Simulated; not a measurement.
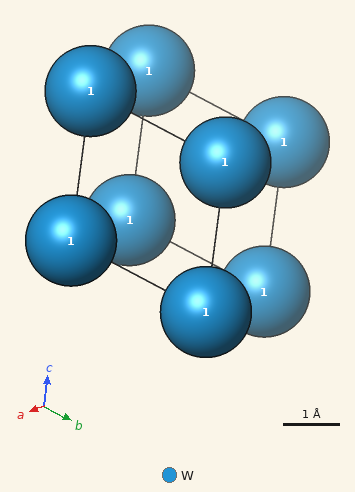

**Figure 1.** The structure (spheres-only view of the cell of the calculation, seen slightly off an axis; atoms are numbered from 1 in the order of the input). An atom can appear more than once, as a periodic image.

**Run report: W, single-point calculation**

- system: W (Im-3m, 1 atom in the cell)
- method: DFT LDA, scalar-relativistic, plane waves, PAW, PAW set soft_1, no spin polarisation

The structure derives from an entry of the Crystallography Open Database. Figures and captions count atoms from 1; the log counts them from 0 in places.

## What the program printed
```
Warning: [file] the record states the generating functional pbe (its physics header spells it `PBE`), which answers neither for hamiltonian.xc's functional nor for the lda family's — results may be inconsistent (PPs are generated against a specific XC)
Engine: dft, aarch64-unknown-linux-gnu
Pseudopotentials: kind: paw
Pseudopotential: W, paw, valence charge 14, recommended cutoff 420 eV (normal), [file]
Functional definition: SPW92
  exchange = slater_x
  correlation = pw_c
Crystal: 1 atoms, lattice volume = 16.301 Å³
Basis set: ecut = 420 eV, 321 PW (Γ)
Bands: 11, of which v1, the nominal top of the filled ones, is band 7 counted from 1 (6 counted from 0)
Symmetry: 48 space group operations
Space group: Im-3m (ITA 229), of the structure as read, at distance tolerance 2.5e-5 Å
k-points: 29 of 512
Non-local potential: W, projectors of the file, l = 0: 3, l = 1: 2, l = 2: 2, l = 3: 1
PAW form: soft (Blöchl's): semilocal exchange-correlation on the pseudo side does not see the compensation charge
PAW frozen core: W, regenerated for the run's functional, and the local potential with it (the file was generated under x = pbe(κ = 0.804, μ = 0.2195149727645171), c = pbe(β = 0.06672455060314922))
PAW one-centre angular grid: W, 590 points (default); XC on 64 Gauss nodes
Initial density: superposition of atomic densities (chi_scale 0.1, normalization cell)
Initial wavefunctions: pseudopotential atomic-orbital guess
Functional: x = slater, c = lda
SCF iter   1: F=—  HF=-10130.858745 eV  |F-HF|=—  |Δ(HF+E_count)|=         —  Δρ=6.18e-2  dr2=5.23e-1  ethr=3.10e-3  ⟨swp⟩=5.0  Hψ=1660  notcnv=0
preconditioner: auto → none  [insulator: Δε(μ)=0.494 eV  Ē_g=8.976 eV  σ=0.100 eV  W_gap=1.00  n_scr=0 (ndim 8)  ℏωp=22.5 eV  f_vac=0.000  D(μ)=0.00/eV (n_scr^D=0)  ε∞_Penn≈7.3]
SCF iter   2: F=—  HF=-10130.650194 eV  |F-HF|=—  |Δ(HF+E_count)|=   2.09e-1  Δρ=2.21e-2  dr2=3.34e-2  ethr=3.10e-3  ⟨swp⟩=2.7  Hψ=749  notcnv=0  defer=4
SCF iter   3: F=—  HF=-10130.638961 eV  |F-HF|=—  |Δ(HF+E_count)|=   1.12e-2  Δρ=6.17e-3  dr2=1.93e-3  ethr=2.39e-4  ⟨swp⟩=2.1  Hψ=375  notcnv=0  defer=4
SCF iter   4: F=—  HF=-10130.638263 eV  |F-HF|=—  |Δ(HF+E_count)|=   6.97e-4  Δρ=1.91e-4  dr2=1.36e-6  ethr=1.38e-5  ⟨swp⟩=1.0  Hψ=315  notcnv=0  defer=4
SCF iter   5: F=—  HF=-10130.638263 eV  |F-HF|=—  |Δ(HF+E_count)|=   1.78e-8  Δρ=2.73e-5  dr2=4.59e-8  ethr=7.14e-10  ⟨swp⟩=6.4  Hψ=1632  notcnv=0
SCF iter   6: F=-10130.638263 eV  HF=-10130.638263 eV  |F-HF|=1.09e-10  |Δ(HF+E_count)|=   1.95e-8  Δρ=9.93e-7  dr2=1.40e-10  ethr=3.28e-10  ⟨swp⟩=2.0  Hψ=990  notcnv=0
SCF 1 converged in 6 iterations: F = -10130.638263 eV  dr2 = 1.40e-10
  greatest PAW one-centre occupation: 0.999 electrons in one spin orbital (limit 2), on the W atom at site 0 (counted from 0), in its partial waves of l = 0
SCF converged after 6 iterations
Free energy (F): -10130.638263 eV
Harris-Foulkes:  -10130.638263 eV  (|F-HF|=1.09e-10)
Internal energy: -10130.638261 eV  (E = F + TS)
E sigma→0 (E₀):  -10130.638262 eV
Entropy (-TS):   -0.000003 eV (-0.003 meV/atom)
Fermi energy:    21.139636 eV
--- Per-component energies (eV) ---
  E_band       = -98.487892
  E_kinetic    = 420.630427
  E_local      = -567.740070  (includes V_loc(G=0)·N_el)
  E_nonlocal   = -19.766051
  E_hartree    = 233.328369
  E_xc         = -265.398937
  E_vxc        = -230.899385  (∫ρ·V_xc dr)
  E_paw        = -8324.400173  (= ΣΔE_a)
  E_vpaw       = -167.370032  (= ΣTr[D̂ρ^β])
  E_aug_tail   = 0.000147  (compensation charges beyond the density's cutoff)
  E_ewald      = -1607.575222
  E_core_change = 0.283249  (= ΣΔE_core)
  E_smearing   = -0.000003  (= −TS)
  E_closure    = 0.000000  (closes the sum)
  Σ components = -10130.638263   (vs F -10130.638263, Δ=0.00e0)
--- Forces (eV/Å), atoms counted from 1 ---
  atom   1  W      0.00000000     0.00000000     0.00000000
  max |Σ_I F_I| component: 1.19e-31 eV/Å
--- Stress (GPa, compression-positive) ---
      -16.332212       0.000000      -0.000000
        0.000000     -16.332212      -0.000000
        0.000000      -0.000000     -16.332212
  P = ⅓ Tr σ = -16.3322 GPa (-163.322 kbar)
--- Band table (eV; the first three rows and the last of 29) ---
  k-point 0: bands = ["-52.7980", "-16.3858", "-16.3858", "-16.3858", "11.9240", "20.1506", "20.1506", "20.1506", "23.4768", "23.4768", "35.9017"]
  k-point 1: bands = ["-52.7807", "-16.5708", "-16.4442", "-16.3866", "12.6339", "19.7465", "20.0188", "20.8506", "22.9721", "23.4978", "36.4060"]
  k-point 2: bands = ["-52.7386", "-16.9999", "-16.5827", "-16.3886", "14.2898", "18.9018", "19.5743", "22.8238", "22.8885", "23.6686", "36.0284"]
  k-point 28: bands = ["-52.5898", "-17.2179", "-17.2179", "-17.2179", "15.7413", "15.7413", "26.3074", "26.3074", "26.3074", "29.4635", "29.4635"]
```

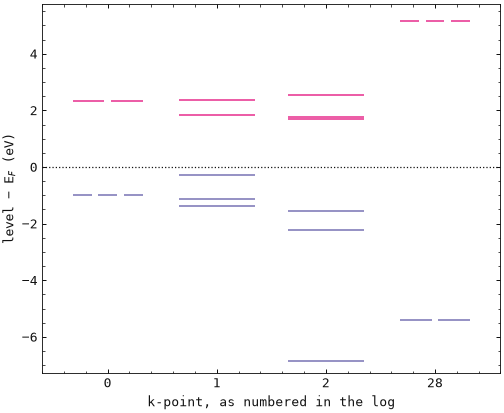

**Figure 2.** Kohn–Sham levels near the Fermi level (dotted) at the few k-points that the log prints; levels within 0.02 eV of each other stand side by side. The system is metallic on the full mesh.

This output came from the following input.

## Input file
```yaml
crystal:
  lattice:
    - [-1.5973, 1.5973, 1.5973]
    - [1.5973, -1.5973, 1.5973]
    - [1.5973, 1.5973, -1.5973]
  atoms:
    - { symbol: W, position: [0.0, 0.0, 0.0] }
basis:
  ecutwfc: 420
kpoints:
  mp_grid: { grid: [8, 8, 8] }
hamiltonian:
  xc: lda
  pseudopotentials: { kind: paw, paw: { folder: soft_1 } }
scf:
  occupations: { method: gaussian, width: 0.1 }
output:
  forces: true
  stress: true
  eigenvalues: true
```

Launch command:
```bash
dft run input.yaml --threads 4 --pin off --max-ram 12288MiB --backend cpu --events-out ev --progress --plain --runs-dir out
```

## Summary

| quantity | value |
| --- | --- |
| outcome | converged |
| space group (tolerance 0.01 Å) | Im-3m (229) |
| electrons treated | 14 |
| free energy | −10130.6383 eV |
| Fermi energy | 21.140 eV |
| gap on the k-point mesh | none (metallic) |
| pressure | −16.33 GPa |
| largest force (length of the vector) | under 0.001 eV/Å |
| hardware | 4 threads of Arm Neoverse N1, 98 GiB of memory available, shared host |
| wall time | 0.63 s (CPU time 1 s) |
| peak memory | 0.24 GiB |

## Remarks

The program warns: the PAW datasets were made with another functional. Spin–orbit coupling is left out, which matters for W. The cell is under a tension of 16.3 GPa at this level, so it is not at its equilibrium volume.
